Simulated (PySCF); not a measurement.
# C₁₀H₁₄O₃S: NMR shifts

Wanted: NMR shifts for C₁₀H₁₄O₃S (`Cc1ccc(S(=O)(=O)OC(C)C)cc1`).

Computed with PySCF 2.14.0 and routines of our own; the level stands in each step. Atoms count from 0.

**What was measured.**

From Pretsch, Buehlmann, Badertscher, Structure Determination of Organic Compounds, 4th ed. (2009), for a solution: 1H shift of H19 against TMS 4.7 ppm; 1H shift of H20, H21, H22, H23, H24, H25 against TMS 1.25 ppm.

How close the calculation comes is told below.

## 1. The starting structure

28 atoms, charge 0, multiplicity 1; geometry from: GFN2-xTB.

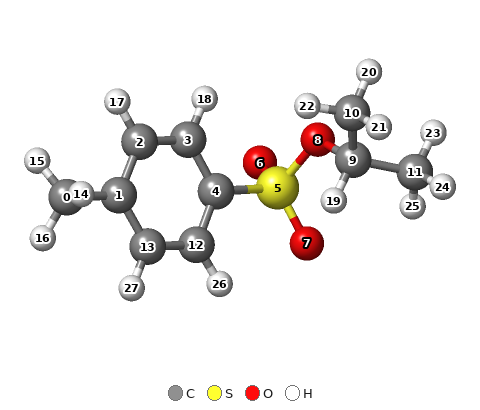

The starting geometry (carbon grey, sulfur yellow, oxygen red, hydrogen white).

## 2. NMR shifts: GIAO KT3/pcSseg-1

The job: settings as JSON, then the geometry in Å.

```
{"job": {"kind": "nmr", "xc": "KT3", "basis": "pcSseg-1", "pop": false}, "charge": 0, "multiplicity": 1}
C     -3.882945     0.829607    -1.902982
C     -2.807211     0.324748    -0.991452
C     -1.964007    -0.706745    -1.397285
C     -0.958264    -1.162992    -0.563613
C     -0.792171    -0.576983     0.674866
S      0.486375    -1.202723     1.747796
O      0.244500    -2.580442     2.022419
O      0.669303    -0.295250     2.842334
O      1.767779    -1.157715     0.784968
C      2.422075     0.103229     0.650488
C      2.828371     0.276062    -0.808749
C      3.610496     0.152272     1.603262
C     -1.609815     0.449682     1.098654
C     -2.619456     0.897099     0.263035
H     -3.492201     1.640445    -2.518742
H     -4.232350     0.042715    -2.566768
H     -4.725449     1.216030    -1.334680
H     -2.102887    -1.155437    -2.370403
H     -0.300869    -1.967983    -0.850696
H      1.703433     0.884496     0.932136
H      3.498308    -0.527811    -1.101604
H      3.334006     1.229047    -0.937216
H      1.950879     0.251214    -1.450364
H      4.294960    -0.663298     1.383556
H      4.132795     1.099961     1.504190
H      3.248523     0.046783     2.622342
H     -1.444401     0.875606     2.075450
H     -3.272319     1.694797     0.586378
```

With the program's defaults for keys left out, this is: GIAO KT3/pcSseg-1 NMR shielding, non-relativistic, gas phase.

The run is started by

```bash
$ OMP_NUM_THREADS=1 python large_run.py task.json out
```

One launch serves the whole session: the jobs run in the order shown.

Output:

```text
start: PBE on a coarse grid of 23309 points
cycle   1  E = -1011.7266037067  dE =  2.639e+00  |g| = 1.485e+00  |ddm| = 5.336e+00
cycle   2  E = -1010.1112997130  dE =  1.615e+00  |g| = 3.264e+00  |ddm| = 4.666e+00
cycle   3  E = -1012.0591661151  dE = -1.948e+00  |g| = 6.143e-01  |ddm| = 3.939e+00
cycle   4  E = -1012.1375932715  dE = -7.843e-02  |g| = 2.369e-01  |ddm| = 8.589e-01
cycle   5  E = -1012.1466249981  dE = -9.032e-03  |g| = 1.176e-01  |ddm| = 2.874e-01
cycle   6  E = -1012.1499120569  dE = -3.287e-03  |g| = 2.657e-02  |ddm| = 1.399e-01
cycle   7  E = -1012.1500593258  dE = -1.473e-04  |g| = 1.247e-02  |ddm| = 3.852e-02
cycle   8  E = -1012.1500905752  dE = -3.125e-05  |g| = 4.319e-03  |ddm| = 1.411e-02
final grid: 211409 points
cycle   9  E = -1025.3851999992  dE = -3.387e-02  |g| = 2.052e-01  |ddm| = 7.948e-01
cycle  10  E = -1025.3714116605  dE =  1.379e-02  |g| = 3.231e-01  |ddm| = 5.053e-01
cycle  11  E = -1025.3900105124  dE = -1.860e-02  |g| = 7.322e-02  |ddm| = 3.935e-01
cycle  12  E = -1025.3907807274  dE = -7.702e-04  |g| = 3.193e-02  |ddm| = 1.001e-01
cycle  13  E = -1025.3910435257  dE = -2.628e-04  |g| = 7.003e-03  |ddm| = 3.994e-02
cycle  14  E = -1025.3910567734  dE = -1.325e-05  |g| = 1.137e-03  |ddm| = 8.417e-03
cycle  15  E = -1025.3910561214  dE =  6.520e-07  |g| = 5.676e-04  |ddm| = 1.551e-03
cycle  16  E = -1025.3910537253  dE =  2.396e-06  |g| = 2.026e-04  |ddm| = 7.099e-04
cycle  17  E = -1025.3910551222  dE = -1.397e-06  |g| = 6.858e-05  |ddm| = 2.730e-04
converged SCF energy = -1025.3910551222

GIAO shielding tensors (ppm)
atom      isotropic    diamagn.    paramagn.     s11        s22        s33       span
  0 C      160.404     244.243     -83.839    139.944    154.040    187.226     47.282
  1 C       48.514     263.960    -215.446    -42.158     14.759    172.940    215.098
  2 C       61.645     255.049    -193.404    -31.481     55.988    160.429    191.909
  3 C       63.613     253.034    -189.421    -26.075     43.480    173.434    199.509
  4 C       50.008     273.906    -223.898    -16.148     36.566    129.607    145.755
  5 S      225.565    1056.810    -831.245     74.727    203.558    398.412    323.685
  6 O       94.168     399.469    -305.300     77.234     81.198    124.073     46.839
  7 O      132.978     405.768    -272.790    103.706    129.463    165.767     62.061
  8 O      115.336     410.093    -294.757     19.171     91.981    234.855    215.685
  9 C      112.295     246.628    -134.333     77.612    107.102    152.171     74.559
 10 C      161.404     250.586     -89.182    143.729    155.671    184.812     41.083
 11 C      158.819     246.544     -87.725    140.409    151.385    184.661     44.252
 12 C       64.446     250.756    -186.310    -26.745     45.934    174.150    200.895
 13 C       62.731     253.543    -190.812    -28.556     56.538    160.211    188.767
 14 H       28.999      28.406       0.593     25.901     26.263     34.833      8.933
 15 H       29.405      26.716       2.689     24.511     28.933     34.772     10.261
 16 H       29.372      26.196       3.177     24.519     28.814     34.785     10.267
 17 H       24.445      35.420     -10.975     20.771     24.177     28.387      7.616
 18 H       24.073      36.483     -12.409     20.548     22.282     29.390      8.841
 19 H       27.604      37.919     -10.315     24.945     27.573     30.293      5.347
 20 H       30.598      31.612      -1.014     27.796     28.430     35.568      7.771
 21 H       30.958      31.605      -0.646     26.935     28.461     37.478     10.543
 22 H       30.702      36.104      -5.402     24.982     31.375     35.749     10.767
 23 H       30.461      28.271       2.189     27.490     28.461     35.431      7.942
 24 H       30.776      28.201       2.576     26.809     27.946     37.573     10.764
 25 H       29.604      29.549       0.056     24.273     30.405     34.135      9.862
 26 H       24.023      35.662     -11.639     19.789     23.065     29.215      9.426
 27 H       24.468      34.417      -9.949     20.648     24.535     28.222      7.573
```

Wall time 27 s (1 thread of Arm Neoverse V1, shared host); peak memory 0.55 GiB.

The references, computed at this level on geometries of the same kind, shield at (ppm): 1H TMS 31.76, 13C TMS 184.7, 17O H2O 330.8. Their shielding less the atom's gives the shift. The references are single molecules in the gas phase, so shifts against H2O, NH3, PH3, H3PO4 or CFCl3 are not on the usual liquid scales and can be off by tens of ppm. Atoms listed in one row are averaged.

| atoms | environment | σ (ppm) | δ (ppm) | measured |
| --- | --- | --- | --- | --- |
| C1 | substituted aromatic carbon | 48.5 | 136.2 | – |
| C4 | aromatic carbon bearing sulfur | 50.0 | 134.7 | – |
| C2, C13 | aromatic CH | 62.2 | 122.5 | – |
| C3, C12 | aromatic CH | 64.0 | 120.7 | – |
| C9 | sp3 CH bonded to O | 112.3 | 72.4 | – |
| C10, C11 | methyl carbon | 160.1 | 24.6 | – |
| C0 | methyl carbon on an aromatic ring | 160.4 | 24.3 | – |
| H18, H26 | hydrogen on an aromatic CH | 24.05 | 7.71 | – |
| H17, H27 | hydrogen on an aromatic CH | 24.46 | 7.30 | – |
| H19 | hydrogen on an sp3 CH bonded to O | 27.60 | 4.16 | 4.70 |
| H14, H15, H16 | hydrogen on a methyl carbon on an aromatic ring | 29.26 | 2.50 | – |
| H20, H21, H22, H23, H24, H25 | hydrogen on a methyl carbon | 30.52 | 1.24 | 1.25 |
| S5 | sulfonyl sulfur | 226 | – | – |
| O6, O7 | S=O oxygen | 113.6 | 217.2 | – |
| O8 | oxygen bonded to C, S | 115.3 | 215.5 | – |

Measured data from: solution, not stated per compound (mostly CDCl3 or CCl4); Pretsch, Buehlmann, Badertscher, Structure Determination of Organic Compounds, 4th ed. (2009), against TMS.

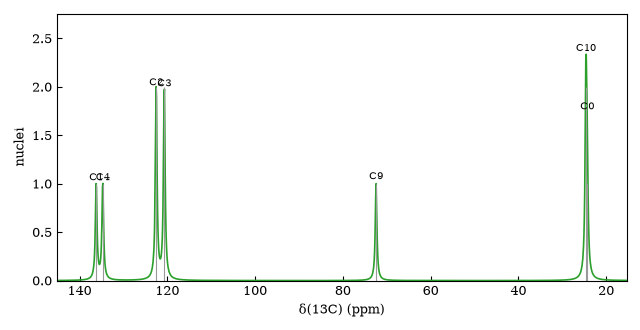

13C lines at the computed shifts, without couplings. Lines are broadened to a width of 0.45 ppm (Lorentzian).

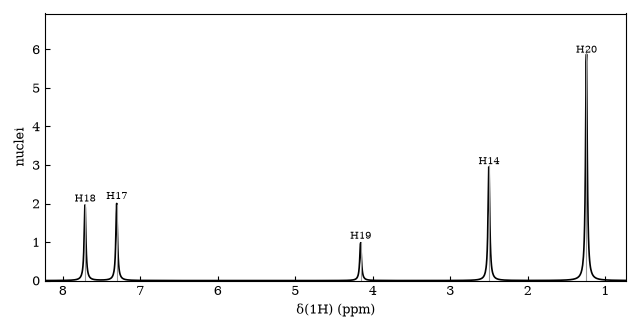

1H lines at the computed shifts, without couplings. Lines are broadened to a width of 0.03 ppm (Lorentzian).

Ring of atoms C1, C2, C3, C4, C12, C13: NICS(0) -9.1, NICS(1) -10.8, NICS(1)zz -26.3 ppm (means of both faces).

## 3. What came out

| quantity | value |
| --- | --- |
| 13C shifts against TMS (KT3/pcSseg-1, means over atoms taken as alike) | 136.2, 134.7, 122.5, 120.7, 72.4, 24.6, 24.3 ppm |
| 1H shifts against TMS (KT3/pcSseg-1, means over atoms taken as alike) | 7.71, 7.30, 4.16, 2.50, 1.24 ppm |
| 17O shifts against H2O (KT3/pcSseg-1, means over atoms taken as alike) | 217.2, 215.5 ppm |
| shieldings of S (KT3/pcSseg-1) | S5 225.6 ppm |
| measured, and computed on the same scale | H19 δ 4.70, 4.16; H20 δ 1.25, 1.24 ppm |

In words: At KT3/pcSseg-1: The widest tensor belongs to S5: span 324 ppm, with a paramagnetic part of -831 ppm. 2 measured 1H shifts can be compared: mean absolute error 0.28 ppm, mean signed error -0.28 ppm. Vibration, temperature and solvent are missing from the calculation, and it holds one conformer, so part of the miss against the measured shifts is not the functional's. NICS(1)zz of -26 ppm above the planar ring from C1 marks a diatropic (aromatic) ring current.
